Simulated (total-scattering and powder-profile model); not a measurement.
# Pair distribution function of CaCrO₃

CaCrO₃ in the orthorhombic space group Pnma; a = 5.472 Å, b = 7.549 Å and c = 5.333 Å (computed by DFT). The reduced pair distribution function G(r) below was computed from this structure for X-rays, with data up to Q = 24 Å⁻¹.

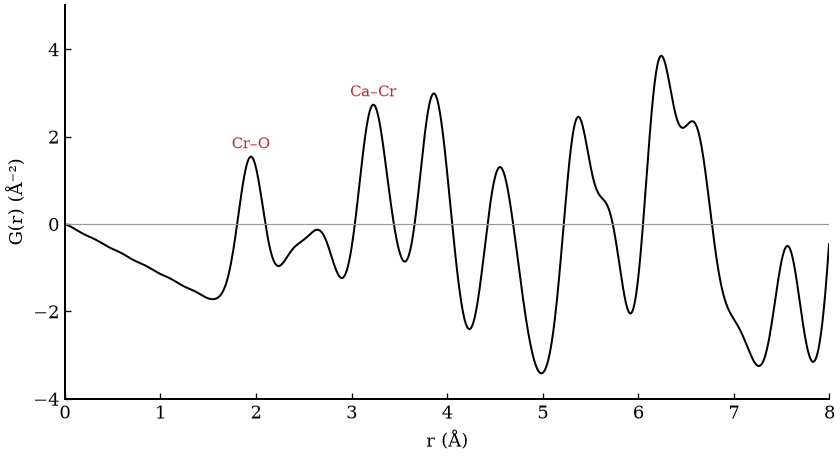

Cr–O pairs make the first peak, at 1.95 Å. In the structure Cr has six O neighbours at 1.92 to 2.00 Å. Next come Ca–O pairs at 2.33 to 2.42 Å. With X-rays a pair counts by the product of its electrons: Cr–Cr weighs 9.0 times as much as O–O. Below the first distance there are no pairs, so G(r) falls along −4πρ₀r, here with ρ₀ = 0.091 atoms/Å³.

| pair | distance (Å) | neighbours per first atom |
| --- | --- | --- |
| Cr–O | 1.92 to 2.00 | 6 |
| Ca–O | 2.33 to 2.42 | 4 |
| Ca–O | 2.58 to 2.63 | 4 |
| O–O | 2.70 to 2.82 | 8 |
| Ca–O | 3.06 to 3.13 | 2 |
| Ca–Cr | 3.12 to 3.31 | 6 |
| O–O | 3.17 to 3.30 | 2 |
